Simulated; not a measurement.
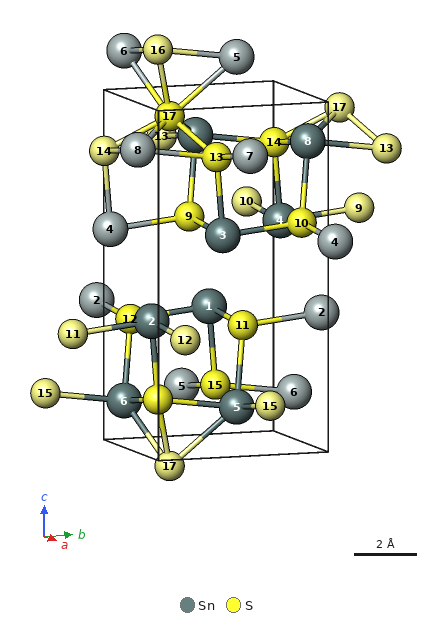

The input geometry (ball-and-stick view of the cell of the calculation, seen slightly off an axis; neighbours outside the cell are drawn fainter; atoms are numbered from 1 in the order of the input). Near neighbours in the crystal (not all of them lie inside the picture): Sn has 3 S at 2.66 to 2.68 Å; Sn has 4 S at 2.22 to 2.95 Å; S has 3 Sn at 2.66 to 2.68 Å; S has 1 S at 2.39 to 2.44 Å and 3 Sn at 2.66 to 2.68 Å; S has 3 S at 2.39 to 2.44 Å and 4 Sn at 2.22 to 2.95 Å.

## Run report: Sn8S9, geometry relaxation (part 1 of 3)

The run: geometry relaxation of Sn8S9 (defect cell, 17 atoms in the cell). Method and program: DFT PBE, scalar-relativistic, plane waves, PAW, no spin polarisation.

The structure derives from a Materials Project entry. It belongs to a series of runs on one base structure; here: S interstitial, charge +0, atoms relaxed. Figures and captions count atoms from 1; the log counts them from 0 in places.

Input:
```yaml
crystal:
  lattice:
    - [0.0, -4.0222571035, -4.4565668332]
    - [0.0, -4.0222571035, 4.4565668332]
    - [-11.4474433243, 0.0, 0.0]
  atoms:
    - { symbol: Sn, position: [0.1902524139, 0.5597475861, 0.3784747598] }
    - { symbol: Sn, position: [0.6902524139, 0.0597475861, 0.3784747598] }
    - { symbol: Sn, position: [0.8097475861, 0.4402524139, 0.6215252402] }
    - { symbol: Sn, position: [0.3097475861, 0.9402524139, 0.6215252402] }
    - { symbol: Sn, position: [0.6902524139, 0.5597475861, 0.1215252402] }
    - { symbol: Sn, position: [0.1902524139, 0.0597475861, 0.1215252402] }
    - { symbol: Sn, position: [0.3097475861, 0.4402524139, 0.8784747598] }
    - { symbol: Sn, position: [0.8097475861, 0.9402524139, 0.8784747598] }
    - { symbol: S, position: [0.3636952594, 0.3863047406, 0.650147309] }
    - { symbol: S, position: [0.8636952594, 0.8863047406, 0.650147309] }
    - { symbol: S, position: [0.6363047406, 0.6136952594, 0.349852691] }
    - { symbol: S, position: [0.1363047406, 0.1136952594, 0.349852691] }
    - { symbol: S, position: [0.8636952594, 0.3863047406, 0.849852691] }
    - { symbol: S, position: [0.3636952594, 0.8863047406, 0.849852691] }
    - { symbol: S, position: [0.1363047406, 0.6136952594, 0.150147309] }
    - { symbol: S, position: [0.6363047406, 0.1136952594, 0.150147309] }
    - { symbol: S, position: [0.5441637948, 0.2130328745, 0.9519995517] }
basis:
  ecutwfc: 420
  xc_grid: 2
kpoints:
  mp_grid: { grid: [3, 3, 2], shift: [0.0, 0.0, 0.5] }
hamiltonian:
  xc: pbe
scf:
  occupations: { method: gaussian, width: 0.02 }
output:
  forces: true
  stress: false
  eigenvalues: true
  write_density: true
  write_potential: true
  elf: true
  volumetric_format: npy
relax:
  adjacent_minimum: "off"
  f_tol: 0.02
  max_steps: 60
```

Run on 4 threads of Intel Xeon @ 2.50GHz (Skylake/Cascade Lake), 189 GiB of memory available, shared host.

Command:
```bash
dft run input.yaml --threads 4 --pin off --max-ram 10240MiB --backend cpu --events-out ev --progress --plain --runs-dir out
```

The program's output:
```
Engine: dft, x86_64-unknown-linux-gnu
Pseudopotentials: kind: paw
Pseudopotential: Sn, paw, valence charge 14, recommended cutoff 420 eV (normal), Sn.paw
Pseudopotential: S, paw, valence charge 6, recommended cutoff 420 eV (normal), S.paw
Functional definition: PBE
  parameter kappa = 0.804
  parameter beta = 0.06672455060314922
  exchange = pbe_x(kappa = kappa, mu = beta*pi^2/3)
  correlation = pbe_c(beta = beta)
Crystal: 17 atoms, lattice volume = 410.401 Å³
Basis set: ecut = 420 eV, 7997 PW (Γ), exchange–correlation on 90×90×160 points (8 copies of the dense FFT grid, shifted against one another)
Bands: 100, of which v1, the nominal top of the filled ones, is band 83 counted from 1 (82 counted from 0)
Symmetry: 1 space group operations
Space group: P1 (ITA 1), of the structure as read, at distance tolerance 7.4e-5 Å
k-points: 9 of 18 (time reversal used)
Non-local potential: Sn, projectors of the file, l = 0: 2, l = 1: 2, l = 2: 2, l = 3: 2
Non-local potential: S, projectors of the file, l = 0: 2, l = 1: 2, l = 2: 2
PAW form: soft (Blöchl's): semilocal exchange-correlation on the pseudo side does not see the compensation charge
PAW one-centre angular grid: Sn, 590 points (default); XC on 64 Gauss nodes
PAW one-centre angular grid: S, 110 points (default); XC on 64 Gauss nodes
Initial density: superposition of atomic densities (neutral atoms: chi_scale 0, normalization atom), corrected by the library's trained network
Initial wavefunctions: pseudopotential atomic-orbital guess
Functional: x = pbe(κ = 0.804, μ = 0.2195149727645171), c = pbe(β = 0.06672455060314922)
SCF iter   1: F=—  HF=-56315.162361 eV  |F-HF|=—  |Δ(HF+E_count)|=         —  Δρ=2.85e-3  dr2=5.88e-2  ethr=1.77e-3  ⟨swp⟩=6.9  Hψ=3713  notcnv=0  defer=20
preconditioner: auto → Kerker (q_TF=auto, 2.346 Å⁻¹)  [metal: Δε(μ)=0.004 eV  Ē_g=15.940 eV  σ=0.020 eV  W_gap=0.12  n_scr=88 (ndim 8)  ℏωp=23.6 eV  f_vac=0.000  D(μ)=13.84/eV (n_scr^D=108)]
SCF iter   2: F=—  HF=-56315.158985 eV  |F-HF|=—  |Δ(HF+E_count)|=   3.38e-3  Δρ=1.63e-3  dr2=2.09e-2  ethr=3.54e-5  ⟨swp⟩=2.7  Hψ=1476  notcnv=0  defer=98
SCF iter   3: F=—  HF=-56315.157668 eV  |F-HF|=—  |Δ(HF+E_count)|=   1.32e-3  Δρ=3.69e-4  dr2=3.98e-3  ethr=1.26e-5  ⟨swp⟩=2.0  Hψ=1235  notcnv=0  defer=98
SCF iter   4: F=—  HF=-56315.157637 eV  |F-HF|=—  |Δ(HF+E_count)|=   3.04e-5  Δρ=1.79e-4  dr2=1.17e-3  ethr=2.40e-6  ⟨swp⟩=2.0  Hψ=826  notcnv=0  defer=98
SCF iter   5: F=—  HF=-56315.157536 eV  |F-HF|=—  |Δ(HF+E_count)|=   1.01e-4  Δρ=7.77e-5  dr2=1.61e-4  ethr=7.03e-7  ⟨swp⟩=2.0  Hψ=965  notcnv=0  defer=98
SCF iter   6: F=—  HF=-56315.157524 eV  |F-HF|=—  |Δ(HF+E_count)|=   1.22e-5  Δρ=3.66e-5  dr2=2.43e-5  ethr=9.70e-8  ⟨swp⟩=2.3  Hψ=1554  notcnv=0  defer=98
SCF iter   7: F=-56315.157519 eV  HF=-56315.157522 eV  |F-HF|=2.90e-6  |Δ(HF+E_count)|=   1.54e-6  Δρ=1.52e-5  dr2=4.05e-6  ethr=6.02e-9  ⟨swp⟩=16.8  Hψ=9209  notcnv=0
SCF 1 converged in 7 iterations: F = -56315.157519 eV  dr2 = 4.05e-6
  greatest PAW one-centre occupation: 0.992 electrons in one spin orbital (limit 2), on the Sn atom at site 7 (counted from 0), in its partial waves of l = 2
relax step   1: F+E_penalty+E_count = -56315.15751928 eV  Δ(F+E_penalty+E_count) = +0.000e0 eV  max|allowed force component| = 4.078e0 eV/Å  Δτ_max = 0.0000 Å  (7 SCF iters, dr2 threshold 1.00e-5 eV, accepted)
Initial density: handed on by an earlier stage of this run
Initial wavefunctions: those handed on with the density
iter 1 solved again at ethr=1.19e-4 eV; its pass at ethr=3.10e-3 eV (dr2=1.98e-1 eV) is discarded
SCF iter   1: F=—  HF=-56316.499561 eV  |F-HF|=—  |Δ(HF+E_count)|=         —  Δρ=6.41e-3  dr2=1.99e-1  ethr=1.19e-4  ⟨swp⟩=2.0  Hψ=3222  notcnv=0  defer=93
preconditioner: auto → Resta (q_TF=auto, 2.346 Å⁻¹)  ε∞=3.2  [insulator: Δε(μ)=0.324 eV  Ē_g=15.944 eV  σ=0.020 eV  W_gap=1.00  n_scr=88 (ndim 8)  ℏωp=23.6 eV  f_vac=0.000  D(μ)=0.00/eV (n_scr^D=0)  ε∞_Penn≈3.2]
SCF iter   2: F=—  HF=-56316.460598 eV  |F-HF|=—  |Δ(HF+E_count)|=   3.90e-2  Δρ=3.10e-3  dr2=3.77e-2  ethr=1.19e-4  ⟨swp⟩=2.2  Hψ=1604  notcnv=0  defer=93
SCF iter   3: F=—  HF=-56316.454102 eV  |F-HF|=—  |Δ(HF+E_count)|=   6.50e-3  Δρ=6.32e-4  dr2=1.66e-3  ethr=2.27e-5  ⟨swp⟩=2.1  Hψ=1334  notcnv=0  defer=99
SCF iter   4: F=—  HF=-56316.454127 eV  |F-HF|=—  |Δ(HF+E_count)|=   2.42e-5  Δρ=1.48e-4  dr2=1.21e-4  ethr=9.98e-7  ⟨swp⟩=2.0  Hψ=1259  notcnv=0  defer=99
iter 5 did not close the SCF: its close was put off for the readings that it lacked (scf_convergence_deferred on its scf_iter line)
SCF iter   5: F=-56316.454148 eV  HF=-56316.454154 eV  |F-HF|=5.58e-6  |Δ(HF+E_count)|=   2.74e-5  Δρ=4.11e-5  dr2=1.42e-5  ethr=7.32e-8  ⟨swp⟩=2.0  Hψ=1548  notcnv=0  defer=99
SCF iter   6: F=-56316.454156 eV  HF=-56316.454156 eV  |F-HF|=1.95e-7  |Δ(HF+E_count)|=   2.03e-6  Δρ=1.22e-5  dr2=8.45e-7  ethr=8.53e-9  ⟨swp⟩=15.1  Hψ=7983  notcnv=0
SCF 2 converged in 6 iterations: F = -56316.454156 eV  dr2 = 8.45e-7
  greatest PAW one-centre occupation: 0.992 electrons in one spin orbital (limit 2), on the Sn atom at site 4 (counted from 0), in its partial waves of l = 2
relax step   2: F+E_penalty+E_count = -56316.45415612 eV  Δ(F+E_penalty+E_count) = -1.297e0 eV  max|allowed force component| = 2.055e0 eV/Å  Δτ_max = 0.1947 Å  (6 SCF iters, dr2 threshold 1.00e-4 eV, accepted)
SCF iter   1: F=—  HF=-56317.352766 eV  |F-HF|=—  |Δ(HF+E_count)|=         —  Δρ=6.00e-3  dr2=1.35e-1  ethr=1.74e-3  ⟨swp⟩=6.0  Hψ=2601  notcnv=0  defer=69
preconditioner: auto → Resta (q_TF=auto, 2.346 Å⁻¹)  ε∞=3.2  [insulator: Δε(μ)=0.936 eV  Ē_g=15.990 eV  σ=0.020 eV  W_gap=1.00  n_scr=88 (ndim 8)  ℏωp=23.6 eV  f_vac=0.000  D(μ)=0.00/eV (n_scr^D=0)  ε∞_Penn≈3.2]
SCF iter   2: F=—  HF=-56317.328414 eV  |F-HF|=—  |Δ(HF+E_count)|=   2.44e-2  Δρ=3.06e-3  dr2=2.95e-2  ethr=8.12e-5  ⟨swp⟩=2.3  Hψ=1839  notcnv=0  defer=100
SCF iter   3: F=—  HF=-56317.324033 eV  |F-HF|=—  |Δ(HF+E_count)|=   4.38e-3  Δρ=5.68e-4  dr2=1.40e-3  ethr=1.78e-5  ⟨swp⟩=2.0  Hψ=1600  notcnv=0  defer=100
SCF iter   4: F=—  HF=-56317.324049 eV  |F-HF|=—  |Δ(HF+E_count)|=   1.60e-5  Δρ=1.28e-4  dr2=1.02e-4  ethr=8.42e-7  ⟨swp⟩=2.0  Hψ=1547  notcnv=0  defer=100
iter 5 did not close the SCF: its close was put off for the readings that it lacked (scf_convergence_deferred on its scf_iter line)
SCF iter   5: F=-56317.324063 eV  HF=-56317.324067 eV  |F-HF|=3.85e-6  |Δ(HF+E_count)|=   1.81e-5  Δρ=3.91e-5  dr2=1.20e-5  ethr=6.16e-8  ⟨swp⟩=3.0  Hψ=1614  notcnv=0  defer=100
SCF iter   6: F=-56317.324069 eV  HF=-56317.324069 eV  |F-HF|=1.11e-7  |Δ(HF+E_count)|=   2.24e-6  Δρ=1.10e-5  dr2=6.97e-7  ethr=7.24e-9  ⟨swp⟩=15.6  Hψ=8066  notcnv=0
SCF 3 converged in 6 iterations: F = -56317.324069 eV  dr2 = 6.97e-7
relax step   3: F+E_penalty+E_count = -56317.32406919 eV  Δ(F+E_penalty+E_count) = -8.699e-1 eV  max|allowed force component| = 1.874e0 eV/Å  Δτ_max = 0.1950 Å  (6 SCF iters, dr2 threshold 1.00e-4 eV, accepted)
SCF iter   1: F=—  HF=-56317.711381 eV  |F-HF|=—  |Δ(HF+E_count)|=         —  Δρ=7.61e-3  dr2=1.53e-1  ethr=2.06e-3  ⟨swp⟩=6.4  Hψ=3060  notcnv=0  defer=31
preconditioner: auto → Resta (q_TF=auto, 2.346 Å⁻¹)  ε∞=3.2  [insulator: Δε(μ)=0.989 eV  Ē_g=15.985 eV  σ=0.020 eV  W_gap=1.00  n_scr=88 (ndim 8)  ℏωp=23.6 eV  f_vac=0.000  D(μ)=0.00/eV (n_scr^D=0)  ε∞_Penn≈3.2]
SCF iter   2: F=—  HF=-56317.687716 eV  |F-HF|=—  |Δ(HF+E_count)|=   2.37e-2  Δρ=3.79e-3  dr2=3.51e-2  ethr=9.25e-5  ⟨swp⟩=2.3  Hψ=1840  notcnv=0  defer=101
SCF iter   3: F=—  HF=-56317.685786 eV  |F-HF|=—  |Δ(HF+E_count)|=   1.93e-3  Δρ=8.68e-4  dr2=2.94e-3  ethr=2.11e-5  ⟨swp⟩=2.4  Hψ=1595  notcnv=0  defer=101
SCF iter   4: F=—  HF=-56317.686076 eV  |F-HF|=—  |Δ(HF+E_count)|=   2.90e-4  Δρ=1.49e-4  dr2=1.29e-4  ethr=1.77e-6  ⟨swp⟩=2.3  Hψ=1250  notcnv=0  defer=101
iter 5 did not close the SCF: its close was put off for the readings that it lacked (scf_convergence_deferred on its scf_iter line)
SCF iter   5: F=-56317.686120 eV  HF=-56317.686124 eV  |F-HF|=4.44e-6  |Δ(HF+E_count)|=   4.80e-5  Δρ=5.40e-5  dr2=2.12e-5  ethr=7.78e-8  ⟨swp⟩=2.0  Hψ=1546  notcnv=0  defer=101
SCF iter   6: F=-56317.686131 eV  HF=-56317.686131 eV  |F-HF|=5.30e-7  |Δ(HF+E_count)|=   6.27e-6  Δρ=1.45e-5  dr2=1.18e-6  ethr=1.28e-8  ⟨swp⟩=15.8  Hψ=8070  notcnv=0
SCF 4 converged in 6 iterations: F = -56317.686131 eV  dr2 = 1.18e-6
relax step   4: F+E_penalty+E_count = -56317.68613127 eV  Δ(F+E_penalty+E_count) = -3.621e-1 eV  max|allowed force component| = 1.632e0 eV/Å  Δτ_max = 0.2000 Å  (6 SCF iters, dr2 threshold 1.00e-4 eV, accepted)
SCF iter   1: F=—  HF=-56318.098387 eV  |F-HF|=—  |Δ(HF+E_count)|=         —  Δρ=6.74e-3  dr2=1.29e-1  ethr=6.24e-4  ⟨swp⟩=6.0  Hψ=2965  notcnv=0  defer=63
preconditioner: auto → Resta (q_TF=auto, 2.346 Å⁻¹)  ε∞=3.2  [insulator: Δε(μ)=1.059 eV  Ē_g=15.999 eV  σ=0.020 eV  W_gap=1.00  n_scr=88 (ndim 8)  ℏωp=23.6 eV  f_vac=0.001  D(μ)=0.00/eV (n_scr^D=0)  ε∞_Penn≈3.2]
SCF iter   2: F=—  HF=-56318.079429 eV  |F-HF|=—  |Δ(HF+E_count)|=   1.90e-2  Δρ=3.49e-3  dr2=3.34e-2  ethr=7.75e-5  ⟨swp⟩=2.0  Hψ=1841  notcnv=0  defer=94
SCF iter   3: F=—  HF=-56318.077250 eV  |F-HF|=—  |Δ(HF+E_count)|=   2.18e-3  Δρ=6.99e-4  dr2=2.35e-3  ethr=2.01e-5  ⟨swp⟩=2.4  Hψ=1294  notcnv=0  defer=94
SCF iter   4: F=—  HF=-56318.077264 eV  |F-HF|=—  |Δ(HF+E_count)|=   1.41e-5  Δρ=1.38e-4  dr2=8.91e-5  ethr=1.42e-6  ⟨swp⟩=2.0  Hψ=1247  notcnv=0  defer=94
iter 5 did not close the SCF: its close was put off for the readings that it lacked (scf_convergence_deferred on its scf_iter line)
SCF iter   5: F=-56318.077296 eV  HF=-56318.077299 eV  |F-HF|=2.25e-6  |Δ(HF+E_count)|=   3.42e-5  Δρ=4.16e-5  dr2=1.23e-5  ethr=5.37e-8  ⟨swp⟩=2.0  Hψ=1563  notcnv=0  defer=94
SCF iter   6: F=-56318.077303 eV  HF=-56318.077302 eV  |F-HF|=1.57e-7  |Δ(HF+E_count)|=   3.72e-6  Δρ=1.14e-5  dr2=7.13e-7  ethr=7.41e-9  ⟨swp⟩=15.4  Hψ=8004  notcnv=0
SCF 5 converged in 6 iterations: F = -56318.077303 eV  dr2 = 7.13e-7
  greatest PAW one-centre occupation: 0.992 electrons in one spin orbital (limit 2), on the Sn atom at site 3 (counted from 0), in its partial waves of l = 2
relax step   5: F+E_penalty+E_count = -56318.07730254 eV  Δ(F+E_penalty+E_count) = -3.912e-1 eV  max|allowed force component| = 1.027e0 eV/Å  Δτ_max = 0.1949 Å  (6 SCF iters, dr2 threshold 1.00e-4 eV, accepted)
SCF iter   1: F=—  HF=-56318.204514 eV  |F-HF|=—  |Δ(HF+E_count)|=         —  Δρ=4.43e-3  dr2=8.49e-2  ethr=4.13e-4  ⟨swp⟩=4.8  Hψ=2375  notcnv=0  defer=94
preconditioner: auto → Resta (q_TF=auto, 2.346 Å⁻¹)  ε∞=3.2  [insulator: Δε(μ)=1.179 eV  Ē_g=16.049 eV  σ=0.020 eV  W_gap=1.00  n_scr=88 (ndim 8)  ℏωp=23.6 eV  f_vac=0.003  D(μ)=0.00/eV (n_scr^D=0)  ε∞_Penn≈3.2]
SCF iter   2: F=—  HF=-56318.191000 eV  |F-HF|=—  |Δ(HF+E_count)|=   1.35e-2  Δρ=2.36e-3  dr2=2.05e-2  ethr=5.11e-5  ⟨swp⟩=3.2  Hψ=1630  notcnv=0  defer=92
SCF iter   3: F=—  HF=-56318.188896 eV  |F-HF|=—  |Δ(HF+E_count)|=   2.10e-3  Δρ=4.74e-4  dr2=1.16e-3  ethr=1.24e-5  ⟨swp⟩=2.0  Hψ=1187  notcnv=0  defer=92
iter 4 did not close the SCF: its close was put off for the readings that it lacked (scf_convergence_deferred on its scf_iter line)
SCF iter   4: F=-56318.188950 eV  HF=-56318.188947 eV  |F-HF|=3.28e-6  |Δ(HF+E_count)|=   5.05e-5  Δρ=9.69e-5  dr2=4.77e-5  ethr=6.97e-7  ⟨swp⟩=2.6  Hψ=1467  notcnv=0  defer=92
iter 5 did not close the SCF: its close was put off for the readings that it lacked (scf_convergence_deferred on its scf_iter line)
SCF iter   5: F=-56318.188966 eV  HF=-56318.188967 eV  |F-HF|=5.12e-7  |Δ(HF+E_count)|=   2.01e-5  Δρ=2.83e-5  dr2=5.29e-6  ethr=2.87e-8  ⟨swp⟩=2.0  Hψ=1492  notcnv=0  defer=92
SCF iter   6: F=-56318.188969 eV  HF=-56318.188969 eV  |F-HF|=3.33e-8  |Δ(HF+E_count)|=   2.05e-6  Δρ=8.05e-6  dr2=4.15e-7  ethr=3.19e-9  ⟨swp⟩=16.0  Hψ=8087  notcnv=0
SCF 6 converged in 6 iterations: F = -56318.188969 eV  dr2 = 4.15e-7
  greatest PAW one-centre occupation: 0.992 electrons in one spin orbital (limit 2), on the Sn atom at site 2 (counted from 0), in its partial waves of l = 2
relax step   6: F+E_penalty+E_count = -56318.18896881 eV  Δ(F+E_penalty+E_count) = -1.117e-1 eV  max|allowed force component| = 1.621e-1 eV/Å  Δτ_max = 0.2000 Å  (6 SCF iters, dr2 threshold 1.00e-4 eV, accepted)
SCF iter   1: F=—  HF=-56318.201767 eV  |F-HF|=—  |Δ(HF+E_count)|=         —  Δρ=1.95e-3  dr2=1.66e-2  ethr=1.22e-4  ⟨swp⟩=5.4  Hψ=2248  notcnv=0  defer=93
preconditioner: auto → Resta (q_TF=auto, 2.346 Å⁻¹)  ε∞=3.2  [insulator: Δε(μ)=1.195 eV  Ē_g=16.047 eV  σ=0.020 eV  W_gap=1.00  n_scr=88 (ndim 8)  ℏωp=23.6 eV  f_vac=0.003  D(μ)=0.00/eV (n_scr^D=0)  ε∞_Penn≈3.2]
SCF iter   2: F=—  HF=-56318.200165 eV  |F-HF|=—  |Δ(HF+E_count)|=   1.60e-3  Δρ=1.09e-3  dr2=4.28e-3  ethr=9.98e-6  ⟨swp⟩=1.9  Hψ=1154  notcnv=0  defer=93
SCF iter   3: F=—  HF=-56318.200320 eV  |F-HF|=—  |Δ(HF+E_count)|=   1.55e-4  Δρ=1.78e-4  dr2=1.27e-4  ethr=2.58e-6  ⟨swp⟩=2.0  Hψ=1131  notcnv=0  defer=93
SCF iter   4: F=—  HF=-56318.200391 eV  |F-HF|=—  |Δ(HF+E_count)|=   7.13e-5  Δρ=3.92e-5  dr2=1.11e-5  ethr=7.67e-8  ⟨swp⟩=2.1  Hψ=1326  notcnv=0  defer=93
iter 5 did not close the SCF: its close was put off for the readings that it lacked (scf_convergence_deferred on its scf_iter line)
SCF iter   5: F=-56318.200395 eV  HF=-56318.200394 eV  |F-HF|=2.05e-7  |Δ(HF+E_count)|=   3.13e-6  Δρ=1.31e-5  dr2=1.06e-6  ethr=6.69e-9  ⟨swp⟩=2.0  Hψ=1464  notcnv=0  defer=93
SCF iter   6: F=-56318.200395 eV  HF=-56318.200395 eV  |F-HF|=3.93e-10  |Δ(HF+E_count)|=   6.44e-7  Δρ=3.95e-6  dr2=1.25e-7  ethr=6.36e-10  ⟨swp⟩=15.1  Hψ=7160  notcnv=0
SCF 7 converged in 6 iterations: F = -56318.200395 eV  dr2 = 1.25e-7
  greatest PAW one-centre occupation: 0.992 electrons in one spin orbital (limit 2), on the Sn atom at site 5 (counted from 0), in its partial waves of l = 2
relax step   7: F+E_penalty+E_count = -56318.20039513 eV  Δ(F+E_penalty+E_count) = -1.143e-2 eV  max|allowed force component| = 9.374e-2 eV/Å  Δτ_max = 0.0892 Å  (6 SCF iters, dr2 threshold 1.64e-6 eV, accepted)
SCF iter   1: F=—  HF=-56318.208480 eV  |F-HF|=—  |Δ(HF+E_count)|=         —  Δρ=1.62e-3  dr2=1.11e-2  ethr=6.36e-5  ⟨swp⟩=5.2  Hψ=2171  notcnv=0  defer=95
preconditioner: auto → Resta (q_TF=auto, 2.346 Å⁻¹)  ε∞=3.2  [insulator: Δε(μ)=1.175 eV  Ē_g=16.049 eV  σ=0.020 eV  W_gap=1.00  n_scr=88 (ndim 8)  ℏωp=23.6 eV  f_vac=0.004  D(μ)=0.00/eV (n_scr^D=0)  ε∞_Penn≈3.2]
SCF iter   2: F=—  HF=-56318.207153 eV  |F-HF|=—  |Δ(HF+E_count)|=   1.33e-3  Δρ=9.07e-4  dr2=3.14e-3  ethr=6.72e-6  ⟨swp⟩=1.7  Hψ=1095  notcnv=0  defer=95
SCF iter   3: F=—  HF=-56318.207124 eV  |F-HF|=—  |Δ(HF+E_count)|=   2.91e-5  Δρ=1.50e-4  dr2=1.02e-4  ethr=1.89e-6  ⟨swp⟩=2.0  Hψ=1129  notcnv=0  defer=95
SCF iter   4: F=—  HF=-56318.207150 eV  |F-HF|=—  |Δ(HF+E_count)|=   2.64e-5  Δρ=3.88e-5  dr2=9.10e-6  ethr=6.12e-8  ⟨swp⟩=2.1  Hψ=1319  notcnv=0  defer=95
SCF iter   5: F=—  HF=-56318.207154 eV  |F-HF|=—  |Δ(HF+E_count)|=   3.72e-6  Δρ=1.13e-5  dr2=1.10e-6  ethr=5.48e-9  ⟨swp⟩=2.0  Hψ=1323  notcnv=0  defer=95
SCF iter   6: F=-56318.207154 eV  HF=-56318.207154 eV  |F-HF|=1.72e-9  |Δ(HF+E_count)|=   4.67e-7  Δρ=3.66e-6  dr2=8.94e-8  ethr=3.31e-10  ⟨swp⟩=16.9  Hψ=7113  notcnv=0
SCF 8 converged in 6 iterations: F = -56318.207154 eV  dr2 = 8.94e-8
relax step   8: F+E_penalty+E_count = -56318.20715411 eV  Δ(F+E_penalty+E_count) = -6.759e-3 eV  max|allowed force component| = 1.358e-1 eV/Å  Δτ_max = 0.0671 Å  (6 SCF iters, dr2 threshold 5.49e-7 eV, accepted)
```

The PBE relaxation behind this (17 atoms in its input) took 3.9 min on 4 threads of Intel Xeon at 2.5 GHz (Skylake/Cascade Lake). The machine was shared with other jobs. The program was a development build.
